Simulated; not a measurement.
Ti8Al24N: geometry relaxation (part 1 of 3)

Ti8Al24N (slab, 33 atoms in the cell), computed with DFT PBE, scalar-relativistic, plane waves, PAW, no spin polarisation.

The structure derives from an entry of the Crystallography Open Database. The input holds or restrains some coordinates. Forces given for the steps count only the free coordinates. It belongs to a series of runs on one base structure; here: N put near a bridge Al-Al site.

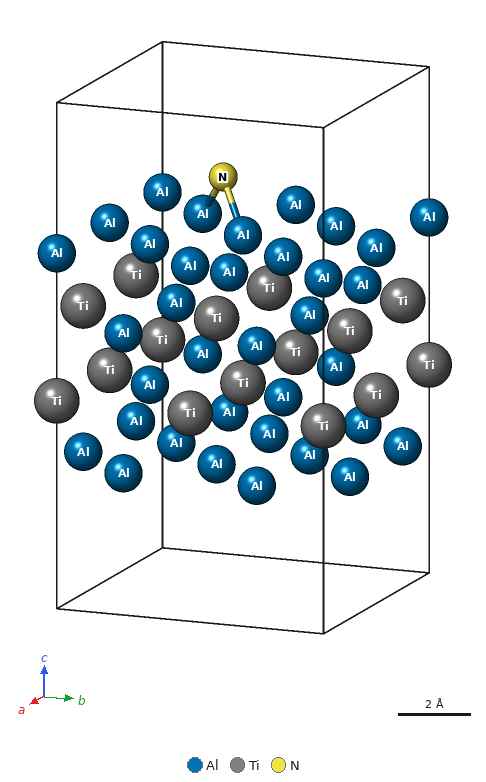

Fig. 1: The starting structure (ball-and-stick view of the cell of the calculation, with the vacuum cut short, seen slightly off an axis). An atom can appear more than once, as a periodic image.

## The input
```yaml
crystal:
  lattice:
    - [7.8665414453, 0.0, 0.0]
    - [0.0, 8.0154941106, 0.0]
    - [0.0, 0.0, 25.0747359992]
  atoms:
    - { symbol: Al, position: [0.25, 0.0, 0.3389866198] }
    - { symbol: Al, position: [0.25, 0.5, 0.3389866198] }
    - { symbol: Al, position: [0.75, 0.0, 0.3389866198] }
    - { symbol: Al, position: [0.75, 0.5, 0.3389866198] }
    - { symbol: Al, position: [0.5, 0.25, 0.3389866198] }
    - { symbol: Al, position: [0.5, 0.75, 0.3389866198] }
    - { symbol: Al, position: [0.0, 0.25, 0.3389866198] }
    - { symbol: Al, position: [0.0, 0.75, 0.3389866198] }
    - { symbol: Ti, position: [0.5, 0.0, 0.4145827906] }
    - { symbol: Ti, position: [0.5, 0.5, 0.4145827906] }
    - { symbol: Ti, position: [0.0, 0.0, 0.4145827906] }
    - { symbol: Ti, position: [0.0, 0.5, 0.4145827906] }
    - { symbol: Al, position: [0.75, 0.25, 0.4227658128] }
    - { symbol: Al, position: [0.75, 0.75, 0.4227658128] }
    - { symbol: Al, position: [0.25, 0.25, 0.4227658128] }
    - { symbol: Al, position: [0.25, 0.75, 0.4227658128] }
    - { symbol: Al, position: [0.5, 0.25, 0.4988611816] }
    - { symbol: Al, position: [0.5, 0.75, 0.4988611816] }
    - { symbol: Al, position: [0.0, 0.25, 0.4988611816] }
    - { symbol: Al, position: [0.0, 0.75, 0.4988611816] }
    - { symbol: Ti, position: [0.75, 0.0, 0.5056031676] }
    - { symbol: Ti, position: [0.75, 0.5, 0.5056031676] }
    - { symbol: Ti, position: [0.25, 0.0, 0.5056031676] }
    - { symbol: Ti, position: [0.25, 0.5, 0.5056031676] }
    - { symbol: Al, position: [0.5, 0.0, 0.5832137864] }
    - { symbol: Al, position: [0.5, 0.5, 0.5832137864] }
    - { symbol: Al, position: [0.0, 0.0, 0.5832137864] }
    - { symbol: Al, position: [0.0, 0.5, 0.5832137864] }
    - { symbol: Al, position: [0.75, 0.25, 0.5833062954] }
    - { symbol: Al, position: [0.75, 0.75, 0.5833062954] }
    - { symbol: Al, position: [0.25, 0.25, 0.5833062954] }
    - { symbol: Al, position: [0.25, 0.75, 0.5833062954] }
    - { symbol: "N", position: [0.3826272401, 0.379366543, 0.6383417702] }
basis:
  ecutwfc: 420
kpoints:
  mp_grid: { grid: [4, 4, 1] }
hamiltonian:
  xc: pbe
scf:
  occupations: { method: gaussian, width: 0.1 }
output:
  forces: true
  eigenvalues: true
  write_density: true
  write_potential: true
  elf: true
  volumetric_format: npy
relax:
  adjacent_minimum: "off"
  f_tol: 0.02
  max_steps: 70
  constraints: [{ sites: [0, 1, 2, 3, 4, 5, 6, 7, 8, 9, 10, 11, 12, 13, 14, 15] }]
efield:
  axis: 3
  dipole_correction: true
  ramp_width: 0.04
```

Run as:
```bash
dft run input.yaml --threads 4 --pin off --max-ram 10240MiB --backend cpu --events-out ev --progress --plain --runs-dir out
```

## Output
```
Engine: dft, x86_64-unknown-linux-gnu
Pseudopotentials: kind: paw
Pseudopotential: Al, paw, valence charge 3, recommended cutoff 420 eV (normal), Al.paw
Pseudopotential: Ti, paw, valence charge 12, recommended cutoff 420 eV (normal), Ti.paw
Pseudopotential: N, paw, valence charge 5, recommended cutoff 420 eV (normal), N.paw
Functional definition: PBE
  parameter kappa = 0.804
  parameter beta = 0.06672455060314922
  exchange = pbe_x(kappa = kappa, mu = beta*pi^2/3)
  correlation = pbe_c(beta = beta)
Crystal: 33 atoms, lattice volume = 1581.068 Å³
Basis set: ecut = 420 eV, 30887 PW (Γ), exchange–correlation on 108×108×360 points (8 copies of the dense FFT grid, shifted against one another)
Bands: 120, of which v1, the nominal top of the filled ones, is band 87 counted from 1 (86 counted from 0)
Symmetry: 1 space group operations
Space group: P1 (ITA 1), of the structure as read, at distance tolerance 1.2e-4 Å
k-points: 10 of 16 (time reversal used)
Non-local potential: Al, projectors of the file, l = 0: 2, l = 1: 2, l = 2: 1
Non-local potential: Ti, projectors of the file, l = 0: 3, l = 1: 2, l = 2: 3, l = 3: 1
Non-local potential: N, projectors of the file, l = 0: 2, l = 1: 2, l = 2: 1
PAW form: soft (Blöchl's): semilocal exchange-correlation on the pseudo side does not see the compensation charge
PAW one-centre angular grid: Al, 110 points (default); XC on 64 Gauss nodes
PAW one-centre angular grid: Ti, 590 points (default); XC on 64 Gauss nodes
PAW one-centre angular grid: N, 110 points (default); XC on 64 Gauss nodes
Initial density: superposition of atomic densities (neutral atoms: chi_scale 0, normalization atom), corrected by the library's trained network
Initial wavefunctions: pseudopotential atomic-orbital guess
Functional: x = pbe(κ = 0.804, μ = 0.2195149727645171), c = pbe(β = 0.06672455060314922)
SCF iter   1: F=—  HF=-33280.609929 eV  |F-HF|=—  |Δ(HF+E_count)|=         —  Δρ=4.55e-3  dr2=1.40e0  ethr=1.77e-3  p=-0.293 e·Å  D=-3.35e-2 V/Å  ΔV_dip=0.84 eV  dr2_dipole=3.61e-1  V_vac-E_F(+/−)=5.05/4.21 eV  ⟨swp⟩=9.1  Hψ=6360  notcnv=0
efield: sawtooth ramp at fractional position 0.9687 (placed from the atoms, in the widest stretch of the axis that holds none; the zero of the levels goes with the place), width 0.0400; the density the first Hamiltonian is built on has a dipole p = -0.293 e·Å; the dipole correction subtracts the counter field D = -3.35e-2 V/Å, which shifts the + side's vacuum level by +0.84 eV against the − side's; the planar-averaged density in the ramp window peaks in size at 6.7e-6 e/Å³
preconditioner: auto → LDOS  [metal: Δε(μ)=0.017 eV  Ē_g=4.744 eV  σ=0.100 eV  W_gap=0.09  n_scr=194 (ndim 8)  ℏωp=9.7 eV  f_vac=0.569  D(μ)=17.08/eV (n_scr^D=74)  β→1.0]
SCF iter   2: F=—  HF=-33280.538150 eV  |F-HF|=—  |Δ(HF+E_count)|=   7.18e-2  Δρ=1.31e-3  dr2=6.26e-2  ethr=8.10e-4  p=-0.226 e·Å  D=-2.59e-2 V/Å  ΔV_dip=0.65 eV  dr2_dipole=1.03e-2  V_vac-E_F(+/−)=5.00/4.35 eV  ⟨swp⟩=2.0  Hψ=1465  notcnv=0  defer=223
SCF iter   3: F=—  HF=-33280.552937 eV  |F-HF|=—  |Δ(HF+E_count)|=   1.48e-2  Δρ=3.53e-4  dr2=4.46e-3  ethr=3.62e-5  p=-0.232 e·Å  D=-2.65e-2 V/Å  ΔV_dip=0.67 eV  dr2_dipole=8.09e-5  V_vac-E_F(+/−)=4.99/4.33 eV  ⟨swp⟩=2.0  Hψ=1500  notcnv=0  defer=223
SCF iter   4: F=—  HF=-33280.554899 eV  |F-HF|=—  |Δ(HF+E_count)|=   1.96e-3  Δρ=1.50e-4  dr2=8.60e-4  ethr=2.58e-6  p=-0.229 e·Å  D=-2.62e-2 V/Å  ΔV_dip=0.66 eV  dr2_dipole=1.25e-6  V_vac-E_F(+/−)=4.99/4.34 eV  ⟨swp⟩=2.1  Hψ=1576  notcnv=0  defer=187
SCF iter   5: F=—  HF=-33280.554911 eV  |F-HF|=—  |Δ(HF+E_count)|=   1.16e-5  Δρ=3.45e-5  dr2=3.68e-5  ethr=4.97e-7  p=-0.229 e·Å  D=-2.62e-2 V/Å  ΔV_dip=0.66 eV  dr2_dipole=1.45e-7  V_vac-E_F(+/−)=4.99/4.34 eV  ⟨swp⟩=2.1  Hψ=1347  notcnv=0  defer=155
iter 6 did not close the SCF: its close was put off until two iterations running show no level that it waits for move by more than its bar (scf_convergence_deferred on its scf_iter line)
SCF iter   6: F=-33280.554926 eV  HF=-33280.554927 eV  |F-HF|=1.21e-6  |Δ(HF+E_count)|=   1.61e-5  Δρ=1.45e-5  dr2=6.18e-6  ethr=5.78e-9  p=-0.229 e·Å  D=-2.62e-2 V/Å  ΔV_dip=0.66 eV  dr2_dipole=1.34e-8  V_vac-E_F(+/−)=4.99/4.34 eV  ⟨swp⟩=26.2  Hψ=13643  notcnv=0
SCF iter   7: F=-33280.554930 eV  HF=-33280.554930 eV  |F-HF|=3.21e-7  |Δ(HF+E_count)|=   3.09e-6  Δρ=3.12e-6  dr2=2.25e-7  ethr=3.57e-9  p=-0.229 e·Å  D=-2.62e-2 V/Å  ΔV_dip=0.66 eV  dr2_dipole=4.86e-10  V_vac-E_F(+/−)=4.99/4.34 eV  ⟨swp⟩=11.5  Hψ=9308  notcnv=0
SCF 1 converged in 7 iterations: F = -33280.554930 eV  dr2 = 2.25e-7
  greatest PAW one-centre occupation: 0.999 electrons in one spin orbital (limit 2), on the Ti atom at site 20 (counted from 0), in its partial waves of l = 0
relax step   1: F+E_penalty+E_count = -33280.55493023 eV  Δ(F+E_penalty+E_count) = +0.000e0 eV  max|allowed force component| = 2.715e0 eV/Å  Δτ_max = 0.0000 Å  (7 SCF iters, dr2 threshold 1.00e-5 eV, accepted)
Initial density: handed on by an earlier stage of this run
Initial wavefunctions: those handed on with the density
iter 1 solved again at ethr=5.02e-4 eV; its pass at ethr=3.10e-3 eV (dr2=8.68e-1 eV) is discarded
SCF iter   1: F=—  HF=-33281.097486 eV  |F-HF|=—  |Δ(HF+E_count)|=         —  Δρ=5.74e-3  dr2=9.83e-1  ethr=5.02e-4  p=-0.229 e·Å  D=-2.62e-2 V/Å  ΔV_dip=0.66 eV  dr2_dipole=4.67e-2  V_vac-E_F(+/−)=5.01/4.36 eV  ⟨swp⟩=1.0  Hψ=3671  notcnv=0  defer=229
efield: sawtooth ramp at fractional position 0.9687 (handed on by an earlier solve), width 0.0400; the density the first Hamiltonian is built on has a dipole p = -0.229 e·Å; the dipole correction subtracts the counter field D = -2.62e-2 V/Å, which shifts the + side's vacuum level by +0.66 eV against the − side's; the planar-averaged density in the ramp window peaks in size at 8.1e-7 e/Å³
eigensolver tolerance schedule calibrated: the retry pair's looser diagonalisation under-reported the residual by θ = 0.12 (0.15/decade); ethr = c·dr2/N_el runs at the constant in force after the calibration composes with the one it found (an armed cap, an earlier calibration), c = 4.6e-2
preconditioner: auto → LDOS  [metal: Δε(μ)=0.013 eV  Ē_g=4.764 eV  σ=0.100 eV  W_gap=0.07  n_scr=194 (ndim 8)  ℏωp=9.7 eV  f_vac=0.569  D(μ)=17.36/eV (n_scr^D=74)  β→1.0]
SCF iter   2: F=—  HF=-33280.964999 eV  |F-HF|=—  |Δ(HF+E_count)|=   1.32e-1  Δρ=2.12e-3  dr2=7.92e-2  ethr=2.60e-4  p=-0.193 e·Å  D=-2.21e-2 V/Å  ΔV_dip=0.55 eV  dr2_dipole=1.93e-3  V_vac-E_F(+/−)=4.90/4.34 eV  ⟨swp⟩=2.9  Hψ=1689  notcnv=0  defer=229
SCF iter   3: F=—  HF=-33280.976939 eV  |F-HF|=—  |Δ(HF+E_count)|=   1.19e-2  Δρ=6.42e-4  dr2=1.52e-2  ethr=2.09e-5  p=-0.201 e·Å  D=-2.30e-2 V/Å  ΔV_dip=0.58 eV  dr2_dipole=6.85e-4  V_vac-E_F(+/−)=4.93/4.35 eV  ⟨swp⟩=2.9  Hψ=2111  notcnv=0  defer=226
SCF iter   4: F=—  HF=-33280.976726 eV  |F-HF|=—  |Δ(HF+E_count)|=   2.12e-4  Δρ=2.20e-4  dr2=1.36e-3  ethr=4.02e-6  p=-0.201 e·Å  D=-2.29e-2 V/Å  ΔV_dip=0.58 eV  dr2_dipole=5.95e-5  V_vac-E_F(+/−)=4.93/4.35 eV  ⟨swp⟩=2.0  Hψ=1544  notcnv=0  defer=226
SCF iter   5: F=-33280.976680 eV  HF=-33280.976668 eV  |F-HF|=1.23e-5  |Δ(HF+E_count)|=   5.80e-5  Δρ=4.26e-5  dr2=5.31e-5  ethr=2.64e-8  p=-0.200 e·Å  D=-2.29e-2 V/Å  ΔV_dip=0.57 eV  dr2_dipole=3.99e-7  V_vac-E_F(+/−)=4.92/4.35 eV  ⟨swp⟩=27.0  Hψ=14127  notcnv=0
SCF 2 converged in 5 iterations: F = -33280.976680 eV  dr2 = 5.31e-5
  greatest PAW one-centre occupation: 0.999 electrons in one spin orbital (limit 2), on the Ti atom at site 9 (counted from 0), in its partial waves of l = 0
relax step   2: F+E_penalty+E_count = -33280.97668040 eV  Δ(F+E_penalty+E_count) = -4.218e-1 eV  max|allowed force component| = 1.990e0 eV/Å  Δτ_max = 0.1947 Å  (5 SCF iters, dr2 threshold 1.00e-4 eV, accepted)
[... from here on the SCF iterations and repeated set-up lines of each step are left out, up to the last step ...]
SCF 3 converged in 6 iterations: F = -33281.223269 eV  dr2 = 2.62e-6
relax step   3: F+E_penalty+E_count = -33281.22326859 eV  Δ(F+E_penalty+E_count) = -2.466e-1 eV  max|allowed force component| = 7.495e-1 eV/Å  Δτ_max = 0.1946 Å  (6 SCF iters, dr2 threshold 1.00e-4 eV, accepted)
SCF 4 converged in 5 iterations: F = -33281.359093 eV  dr2 = 8.30e-6
relax step   4: F+E_penalty+E_count = -33281.35909274 eV  Δ(F+E_penalty+E_count) = -1.358e-1 eV  max|allowed force component| = 3.713e-1 eV/Å  Δτ_max = 0.1971 Å  (5 SCF iters, dr2 threshold 7.97e-5 eV, accepted)
SCF 5 converged in 5 iterations: F = -33281.521515 eV  dr2 = 1.44e-5
relax step   5: F+E_penalty+E_count = -33281.52151480 eV  Δ(F+E_penalty+E_count) = -1.624e-1 eV  max|allowed force component| = 4.751e-1 eV/Å  Δτ_max = 0.1998 Å  (5 SCF iters, dr2 threshold 1.96e-5 eV, accepted)
SCF 6 converged in 6 iterations: F = -33281.722437 eV  dr2 = 2.70e-6
relax step   6: F+E_penalty+E_count = -33281.72243683 eV  Δ(F+E_penalty+E_count) = -2.009e-1 eV  max|allowed force component| = 6.644e-1 eV/Å  Δτ_max = 0.1987 Å  (6 SCF iters, dr2 threshold 5.54e-5 eV, accepted)
SCF 7 converged in 5 iterations: F = -33281.954423 eV  dr2 = 2.94e-5
relax step   7: F+E_penalty+E_count = -33281.95442282 eV  Δ(F+E_penalty+E_count) = -2.320e-1 eV  max|allowed force component| = 7.503e-1 eV/Å  Δτ_max = 0.1951 Å  (5 SCF iters, dr2 threshold 1.00e-4 eV, accepted)
SCF 8 converged in 5 iterations: F = -33282.167121 eV  dr2 = 1.79e-5
relax step   8: F+E_penalty+E_count = -33282.16712080 eV  Δ(F+E_penalty+E_count) = -2.127e-1 eV  max|allowed force component| = 5.031e-1 eV/Å  Δτ_max = 0.1934 Å  (5 SCF iters, dr2 threshold 1.00e-4 eV, accepted)
SCF 9 converged in 5 iterations: F = -33282.281100 eV  dr2 = 3.66e-5
relax step   9: F+E_penalty+E_count = -33282.28110037 eV  Δ(F+E_penalty+E_count) = -1.140e-1 eV  max|allowed force component| = 7.924e-1 eV/Å  Δτ_max = 0.1937 Å  (5 SCF iters, dr2 threshold 1.00e-4 eV, accepted)
SCF 10 converged in 5 iterations: F = -33282.355821 eV  dr2 = 8.28e-6
relax step  10: F+E_penalty+E_count = -33282.35582083 eV  Δ(F+E_penalty+E_count) = -7.472e-2 eV  max|allowed force component| = 1.802e-1 eV/Å  Δτ_max = 0.1423 Å  (5 SCF iters, dr2 threshold 1.00e-4 eV, accepted)
SCF 11 converged in 5 iterations: F = -33282.368426 eV  dr2 = 8.91e-7
relax step  11: F+E_penalty+E_count = -33282.36842620 eV  Δ(F+E_penalty+E_count) = -1.261e-2 eV  max|allowed force component| = 3.361e-2 eV/Å  Δτ_max = 0.0431 Å  (5 SCF iters, dr2 threshold 2.03e-6 eV, accepted)
SCF 12 converged in 6 iterations: F = -33282.369105 eV  dr2 = 4.76e-8
relax step  12: F+E_penalty+E_count = -33282.36910504 eV  Δ(F+E_penalty+E_count) = -6.788e-4 eV  max|allowed force component| = 3.361e-2 eV/Å  Δτ_max = 0.0136 Å  (6 SCF iters, accepted)
SCF iter   1: F=—  HF=-33282.368916 eV  |F-HF|=—  |Δ(HF+E_count)|=         —  Δρ=2.20e-4  dr2=3.27e-3  ethr=9.68e-6  p=-0.018 e·Å  D=-2.02e-3 V/Å  ΔV_dip=0.05 eV  dr2_dipole=4.15e-4  V_vac-E_F(+/−)=4.44/4.39 eV  ⟨swp⟩=2.0  Hψ=2009  notcnv=0
efield: sawtooth ramp at fractional position 0.9687 (handed on by an earlier solve), width 0.0400; the density the first Hamiltonian is built on has a dipole p = -0.018 e·Å; the dipole correction subtracts the counter field D = -2.02e-3 V/Å, which shifts the + side's vacuum level by +0.05 eV against the − side's; the planar-averaged density in the ramp window peaks in size at 9.2e-7 e/Å³
preconditioner: auto → LDOS  [metal: Δε(μ)=0.054 eV  Ē_g=4.856 eV  σ=0.100 eV  W_gap=0.29  n_scr=194 (ndim 8)  ℏωp=9.7 eV  f_vac=0.569  D(μ)=17.12/eV (n_scr^D=74)  β→1.0]
SCF iter   2: F=—  HF=-33282.368688 eV  |F-HF|=—  |Δ(HF+E_count)|=   2.28e-4  Δρ=1.15e-4  dr2=4.11e-4  ethr=1.89e-6  p=-0.018 e·Å  D=-2.09e-3 V/Å  ΔV_dip=0.05 eV  dr2_dipole=7.02e-7  V_vac-E_F(+/−)=4.44/4.38 eV  ⟨swp⟩=2.0  Hψ=1795  notcnv=0
SCF iter   3: F=—  HF=-33282.368674 eV  |F-HF|=—  |Δ(HF+E_count)|=   1.36e-5  Δρ=3.39e-5  dr2=3.03e-5  ethr=2.37e-7  p=-0.019 e·Å  D=-2.16e-3 V/Å  ΔV_dip=0.05 eV  dr2_dipole=6.45e-8  V_vac-E_F(+/−)=4.44/4.38 eV  ⟨swp⟩=2.6  Hψ=1525  notcnv=0
SCF iter   4: F=—  HF=-33282.369527 eV  |F-HF|=—  |Δ(HF+E_count)|=   8.53e-4  Δρ=4.99e-6  dr2=3.96e-7  ethr=1.75e-8  p=-0.019 e·Å  D=-2.16e-3 V/Å  ΔV_dip=0.05 eV  dr2_dipole=6.57e-10  V_vac-E_F(+/−)=4.44/4.38 eV  ⟨swp⟩=3.0  Hψ=1883  notcnv=0
SCF iter   5: F=-33282.369528 eV  HF=-33282.369528 eV  |F-HF|=1.20e-7  |Δ(HF+E_count)|=   7.16e-7  Δρ=1.85e-6  dr2=5.95e-8  ethr=5.78e-11  p=-0.019 e·Å  D=-2.16e-3 V/Å  ΔV_dip=0.05 eV  dr2_dipole=4.84e-11  V_vac-E_F(+/−)=4.44/4.38 eV  ⟨swp⟩=18.6  Hψ=10034  notcnv=0
SCF 13 converged in 5 iterations: F = -33282.369528 eV  dr2 = 5.95e-8
relax step  13: F+E_penalty+E_count = -33282.36952828 eV  Δ(F+E_penalty+E_count) = -4.232e-4 eV  max|allowed force component| = 1.576e-2 eV/Å  Δτ_max = 0.0058 Å  (5 SCF iters, accepted)
```

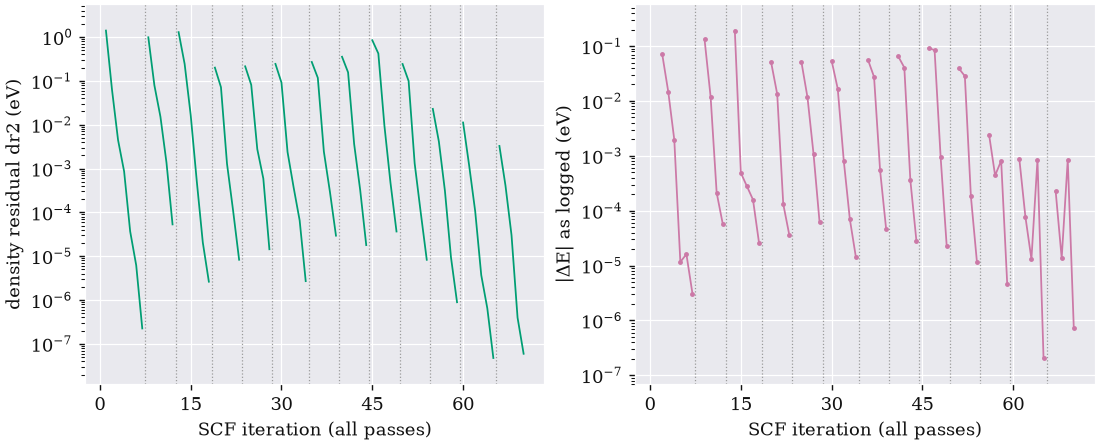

Fig. 2: Convergence of the self-consistent field: density residual dr2 and size of the energy change against the SCF iteration. The dotted lines part the SCF passes of the relaxation: geometry steps, rejected trials and re-solves on a re-selected basis. The 13 passes take 5 to 7 iterations each, 70 in all.

Run time: the PBE relaxation behind this (33 atoms in its input) took 6.6 min (wall time) on 4 threads of Intel Xeon 6975P-C (Granite Rapids), with a peak memory of 4.3 GiB. The host was shared, and the program was a development build.
